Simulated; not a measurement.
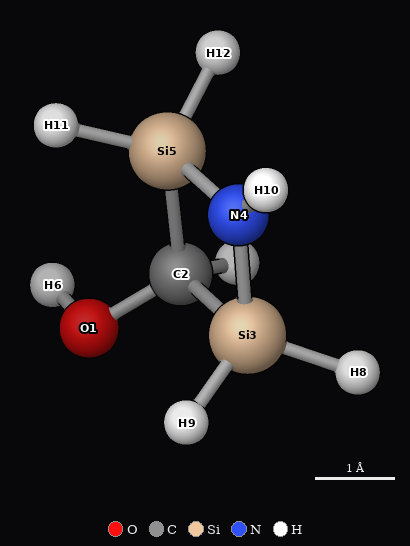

Fig. 1: The starting structure (ball-and-stick view, seen at a tilt; atoms are numbered from 1 in the order of the input).

**Run report: CH7NOSi2, molecular dynamics (part 1 of 2)**

System: CH7NOSi2, SMILES OC1[SiH2]N[SiH2]1.
Method: RKS r2SCAN-rvv10/6-31G*.

The geometry comes from this level: PBE0-D4/def2-TZVP. Figures and captions count atoms from 1; the log counts them from 0 in places.

The input:
```yaml
crystal:
  periodic: [false, false, false]
  atoms:
    - {symbol: O, position_ang: [-0.986621, 1.871728, -0.108615]}
    - {symbol: C, position_ang: [-0.867331, 0.464107, 0.036011]}
    - {symbol: Si, position_ang: [0.397700, -0.074739, 1.356165]}
    - {symbol: N, position_ang: [1.188637, -1.030409, 0.145668]}
    - {symbol: Si, position_ang: [0.213762, -0.526109, -1.190809]}
    - {symbol: H, position_ang: [-1.489833, 2.056930, -0.905054]}
    - {symbol: H, position_ang: [-1.840220, -0.015422, 0.211987]}
    - {symbol: H, position_ang: [-0.134852, -0.870261, 2.498834]}
    - {symbol: H, position_ang: [1.193153, 1.053280, 1.910946]}
    - {symbol: H, position_ang: [1.958968, -1.672197, 0.204166]}
    - {symbol: H, position_ang: [0.884877, 0.338324, -2.203694]}
    - {symbol: H, position_ang: [-0.441339, -1.650230, -1.921603]}
basis:
  gaussian: {orbitals: "6-31G*"}
hamiltonian: {xc: {name: r2SCAN}, dispersion: rvv10}
md: {timestep: 1 fs, n_steps: 20, ensemble: nvt_nose_hoover, temperature: 1500, initial_velocities: maxwell_boltzmann, seed: 20}
```

Hardware: 4 threads of Arm Neoverse V2, 23 GiB of memory available, shared host.

Launched with:
```bash
dft run in.yaml --threads 4 --pin off --events-out ev --progress --plain --max-ram 10444MiB
```

What the program printed:
```
Functional definition: r2SCAN+rVV10
  name "r2SCAN+rVV10"
  cite "Furness, Kaplan, Ning, Perdew & Sun, J. Phys. Chem. Lett. 11, 8208 (2020) doi:10.1021/acs.jpclett.0c02405"
  cite "Furness, Kaplan, Ning, Perdew & Sun, J. Phys. Chem. Lett. 11, 9248 (2020) doi:10.1021/acs.jpclett.0c03077"
  cite "Vydrov & Van Voorhis, J. Chem. Phys. 133, 244103 (2010) doi:10.1063/1.3521275"
  cite "Sabatini, Gorni & de Gironcoli, Phys. Rev. B 87, 041108(R) (2013) doi:10.1103/PhysRevB.87.041108"
  cite "Ning et al., Phys. Rev. B 106, 075422 (2022) doi:10.1103/PhysRevB.106.075422"
  parent "r2scan"
  parameter k0 = 0.174
  parameter k1 = 0.065
  parameter a1 = 4.9479
  exchange = r2scan_x(k0 = k0, k1 = k1, a1 = a1)
  correlation = r2scan_c + rvv10(11.95, 0.0093)
1202 factors; their error is unknown
mean field evaluation 1: about -20425.8728 eV, gradient 7.2e1 eV
mean field evaluation 2: about -20401.9727 eV, gradient 1.2e2 eV
mean field evaluation 4: about -20435.9540 eV, gradient 9.2e0 eV
mean field evaluation 8: about -20436.1487 eV, gradient 1.4e-1 eV
mean field evaluation 16: about -20436.0508 eV, gradient 5.4e-5 eV
mean field -20436.05077405 eV, -751.0110138938 hartree, gradient 5.4e-5 eV, S^2 0.000000; 0 other end points of the search recorded, 0 dependent functions left out
the calculation of the forces begins
reference -20436.05078511 eV, -751.0110143002 hartree; 28, 28 occupied and 69, 69 virtual orbitals, 1202 factors
md step     0: t =     0.00 fs  T =  1500.0 K  F+E_penalty+E_count = -20436.05077405 eV  E_kin = 1.938900 eV  conserved = -20434.11187407 eV  (27 SCF iters)
these checks for a lower state are left out or cut short: starts, cluster_reference, orbital_swaps, neighbouring_geometries, increment
1202 factors; their error is unknown
mean field -20435.86031875 eV, -751.0040147905 hartree, gradient 2.5e-5 eV, S^2 0.000000; 0 other end points of the search recorded, 0 dependent functions left out
[... from here on the field's lines of each further geometry are left out, up to the last ...]
md step     1: t =     1.00 fs  T =  1359.7 K  F+E_penalty+E_count = -20435.86031875 eV  E_kin = 1.757575 eV  conserved = -20434.10274801 eV  (28 SCF iters)
md step     2: t =     2.00 fs  T =  1087.7 K  F+E_penalty+E_count = -20435.48343324 eV  E_kin = 1.406023 eV  conserved = -20434.07744947 eV  (28 SCF iters)
md step     3: t =     3.00 fs  T =   927.9 K  F+E_penalty+E_count = -20435.27685653 eV  E_kin = 1.199393 eV  conserved = -20434.07760049 eV  (30 SCF iters)
md step     4: t =     4.00 fs  T =   905.1 K  F+E_penalty+E_count = -20435.26100545 eV  E_kin = 1.169928 eV  conserved = -20434.09139240 eV  (30 SCF iters)
md step     5: t =     5.00 fs  T =   874.5 K  F+E_penalty+E_count = -20435.22787754 eV  E_kin = 1.130391 eV  conserved = -20434.09806561 eV  (29 SCF iters)
md step     6: t =     6.00 fs  T =   744.0 K  F+E_penalty+E_count = -20435.05431631 eV  E_kin = 0.961636 eV  conserved = -20434.09358701 eV  (28 SCF iters)
md step     7: t =     7.00 fs  T =   566.4 K  F+E_penalty+E_count = -20434.80738464 eV  E_kin = 0.732175 eV  conserved = -20434.07646651 eV  (29 SCF iters)
md step     8: t =     8.00 fs  T =   493.9 K  F+E_penalty+E_count = -20434.71282012 eV  E_kin = 0.638436 eV  conserved = -20434.07600861 eV  (28 SCF iters)
md step     9: t =     9.00 fs  T =   542.2 K  F+E_penalty+E_count = -20434.78591744 eV  E_kin = 0.700835 eV  conserved = -20434.08715905 eV  (28 SCF iters)
md step    10: t =    10.00 fs  T =   614.0 K  F+E_penalty+E_count = -20434.87878351 eV  E_kin = 0.793648 eV  conserved = -20434.08781189 eV  (29 SCF iters)
md step    11: t =    11.00 fs  T =   684.2 K  F+E_penalty+E_count = -20434.96788372 eV  E_kin = 0.884428 eV  conserved = -20434.08690448 eV  (29 SCF iters)
md step    12: t =    12.00 fs  T =   760.1 K  F+E_penalty+E_count = -20435.06819901 eV  E_kin = 0.982490 eV  conserved = -20434.09012023 eV  (30 SCF iters)
md step    13: t =    13.00 fs  T =   828.9 K  F+E_penalty+E_count = -20435.15440680 eV  E_kin = 1.071476 eV  conserved = -20434.08850263 eV  (30 SCF iters)
md step    14: t =    14.00 fs  T =   908.5 K  F+E_penalty+E_count = -20435.25514147 eV  E_kin = 1.174327 eV  conserved = -20434.08775764 eV  (31 SCF iters)
md step    15: t =    15.00 fs  T =   983.4 K  F+E_penalty+E_count = -20435.36176065 eV  E_kin = 1.271201 eV  conserved = -20434.09909442 eV  (30 SCF iters)
md step    16: t =    16.00 fs  T =   974.5 K  F+E_penalty+E_count = -20435.34262418 eV  E_kin = 1.259608 eV  conserved = -20434.09328803 eV  (29 SCF iters)
md step    17: t =    17.00 fs  T =   909.2 K  F+E_penalty+E_count = -20435.25223216 eV  E_kin = 1.175259 eV  conserved = -20434.08900535 eV  (30 SCF iters)
md step    18: t =    18.00 fs  T =   826.6 K  F+E_penalty+E_count = -20435.14557985 eV  E_kin = 1.068469 eV  conserved = -20434.09085533 eV  (30 SCF iters)
md step    19: t =    19.00 fs  T =   719.6 K  F+E_penalty+E_count = -20435.00100325 eV  E_kin = 0.930119 eV  conserved = -20434.08624627 eV  (31 SCF iters)
the calculation of the forces begins
reference -20434.87907744 eV, -750.9679548374 hartree; 28, 28 occupied and 69, 69 virtual orbitals, 1202 factors
1202 factors; their error is unknown
mean field evaluation 192: about -20434.8791 eV, gradient 2.1e-2 eV
mean field -20434.87906654 eV, -750.9679544369 hartree, gradient 1.6e-5 eV, S^2 0.000000; 1 other end points of the search recorded, 0 dependent functions left out
the calculation of the forces begins
reference -20434.87907744 eV, -750.9679548374 hartree; 28, 28 occupied and 69, 69 virtual orbitals, 1202 factors
md step    20: t =    20.00 fs  T =   630.8 K  F+E_penalty+E_count = -20434.87906654 eV  E_kin = 0.815380 eV  conserved = -20434.08055470 eV  (30 SCF iters)
```

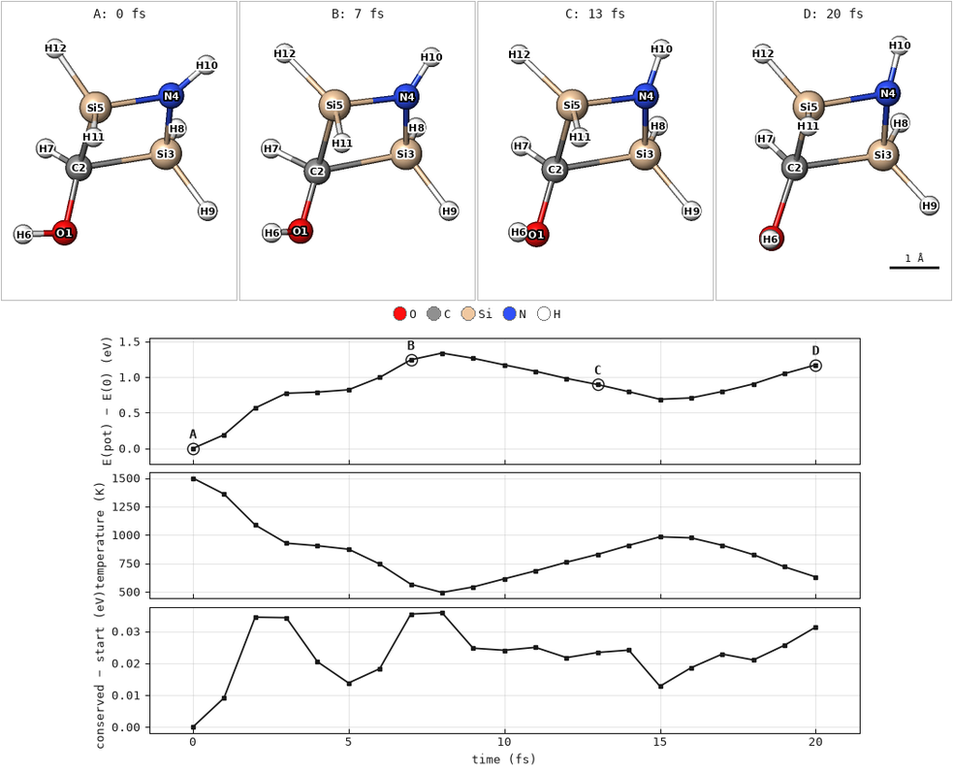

Fig. 2: Frames of the molecular dynamics (ball-and-stick, seen at a tilt) above the curves, on which the letters mark them. The trajectory kept here has 21 frames over 20 fs. The temperature starts at 1500 K, ranges from 494 to 1500 K and averages 804 K over the second half. The potential energy ends 1.172 eV above its first value. The conserved quantity stays within 0.036 eV. After an unweighted best fit of the last frame on the first, the root-mean-square displacement is 0.31 Å, and H6 has moved furthest (0.55 Å).

```
Total energy: -20434.87907744 eV, -750.9679548374 hartree
Atom 0 at    -1.168907     1.967560    -0.120160 Å, force     1.565174    -2.317873    -2.067761 eV/Å
Atom 1 at    -0.822817     0.447251     0.016575 Å, force    -1.875477     0.975023     1.402251 eV/Å
Atom 2 at     0.433211    -0.062096     1.428839 Å, force    -0.044914    -1.673269    -1.420967 eV/Å
Atom 3 at     1.230955    -1.073427     0.166003 Å, force    -1.087157    -0.813787    -0.950169 eV/Å
Atom 4 at     0.220174    -0.533799    -1.256543 Å, force     1.228448     0.207762     1.122272 eV/Å
Atom 5 at    -0.655435     2.194860    -0.992776 Å, force    -1.364822    -0.405062     2.231011 eV/Å
Atom 6 at    -1.799462    -0.264029     0.320606 Å, force     1.881297     2.107056    -1.116263 eV/Å
Atom 7 at     0.066098    -1.002543     2.568439 Å, force    -0.291545     0.466256    -0.291152 eV/Å
Atom 8 at     1.313501     0.935440     1.986249 Å, force     0.415234     0.830728     0.276172 eV/Å
Atom 9 at     1.366387    -2.104013     0.269194 Å, force     0.238245     1.198879     0.083944 eV/Å
Atom 10 at     0.974663     0.154992    -2.406935 Å, force    -0.307943     0.117752     0.801772 eV/Å
Atom 11 at    -0.528257    -1.534696    -2.010300 Å, force    -0.356541    -0.693464    -0.071110 eV/Å
Dipole moment:     0.033654    -0.327108    -0.136876 e Å
```

Trajectory as extended XYZ (Å, eV, eV/Å), 17 of the 21 frames kept, from step=0 to step=20:
```
12
Properties=species:S:1:pos:R:3:forces:R:3 step=0 time_fs=0.0 energy=-20436.05077 temperature=1500.0
O    -0.9866    1.8717   -0.1086    0.3040   0.3540   0.4654
C    -0.8673    0.4641    0.0360   -0.0345  -0.1562  -0.0942
Si    0.3977   -0.0747    1.3562   -0.0049   0.1532   0.3150
N     1.1886   -1.0304    0.1457    0.0624  -0.0699   0.0152
Si    0.2138   -0.5261   -1.1908   -0.0679   0.0016  -0.3504
H    -1.4898    2.0569   -0.9051   -0.2461  -0.0183  -0.3961
H    -1.8402   -0.0154    0.2120   -0.2143  -0.0883   0.0406
H    -0.1349   -0.8703    2.4988   -0.0441  -0.0299   0.0813
H     1.1932    1.0533    1.9109    0.0177   0.0734   0.0434
H     1.9590   -1.6722    0.2042    0.2574  -0.2034   0.0205
H     0.8849    0.3383   -2.2037    0.0110   0.0487  -0.0699
H    -0.4413   -1.6502   -1.9216   -0.0407  -0.0649  -0.0708
12
Properties=species:S:1:pos:R:3:forces:R:3 step=1 time_fs=1.0 energy=-20435.86032 temperature=1359.7
O    -0.9949    1.8607   -0.1054   -0.4939   1.7792  -1.0742
C    -0.8714    0.4782    0.0386    2.1070  -0.0674  -0.5085
Si    0.4031   -0.0743    1.3626   -0.6655  -0.2659  -0.0194
N     1.1806   -1.0195    0.1331    1.3548  -1.2920   0.6704
Si    0.2183   -0.5332   -1.1931   -0.0685   1.0435  -0.1674
H    -1.4673    2.0735   -0.9606    0.6221  -0.4545   1.1349
H    -1.8027    0.0345    0.1566   -2.2270  -1.2397   0.4653
H    -0.1372   -0.8764    2.5092    0.0498   0.0239  -0.0360
H     1.1833    1.0305    1.9043    0.3551   0.4968   0.2694
H     1.9267   -1.7312    0.2237   -0.6571   0.7019  -0.1442
H     0.9136    0.3647   -2.1740   -0.1099  -0.1490  -0.1007
H    -0.4696   -1.6149   -1.8839   -0.2670  -0.5769  -0.4895
12
Properties=species:S:1:pos:R:3:forces:R:3 step=2 time_fs=2.0 energy=-20435.48343 temperature=1087.7
O    -1.0035    1.8508   -0.1029   -0.7946   3.0950  -2.0109
C    -0.8738    0.4923    0.0408    3.6165  -0.2956  -0.6558
Si    0.4082   -0.0740    1.3689   -1.2706  -0.6520  -0.3359
N     1.1734   -1.0096    0.1210    2.2334  -2.3011   1.3740
Si    0.2228   -0.5399   -1.1955   -0.0762   1.9769  -0.0958
H    -1.4389    2.0857   -1.0053    0.9821  -0.7386   2.0509
H    -1.7865    0.0725    0.1056   -3.6158  -2.0894   0.6415
H    -0.1390   -0.8824    2.5193    0.1401   0.0723  -0.1427
H     1.1769    1.0124    1.9001    0.6561   0.8704   0.4657
H     1.8881   -1.7836    0.2419   -1.1548   1.3987  -0.3214
H     0.9412    0.3897   -2.1452   -0.2318  -0.3410  -0.1371
H    -0.5003   -1.5851   -1.8510   -0.4845  -0.9955  -0.8325
12
Properties=species:S:1:pos:R:3:forces:R:3 step=4 time_fs=4.0 energy=-20435.26101 temperature=905.1
O    -1.0220    1.8372   -0.1016   -0.4579   4.8083  -1.9302
C    -0.8702    0.5189    0.0437    1.2331  -2.8878  -0.5939
Si    0.4170   -0.0741    1.3813   -1.8924  -0.8122  -0.7243
N     1.1640   -0.9948    0.1000    2.6173  -3.0187   2.5437
Si    0.2317   -0.5511   -1.2004   -0.5732   2.9127  -0.4063
H    -1.3540    2.0880   -1.0334    0.6735  -0.7110   1.8990
H    -1.8517    0.0894    0.0219   -0.9693  -1.2803   0.6557
H    -0.1380   -0.8919    2.5346    0.2724   0.1175  -0.2695
H     1.1846    1.0032    1.9063    0.8138   1.0044   0.5455
H     1.7774   -1.8452    0.2678   -0.8608   1.5380  -0.4821
H     0.9889    0.4282   -2.0921   -0.4112  -0.6237  -0.2631
H    -0.5766   -1.5557   -1.8106   -0.4453  -1.0471  -0.9746
```

The run behind this (12 atoms in its input) took 81 s of wall time on 4 threads of Arm Neoverse V2. The machine was shared, and the program was a development build.
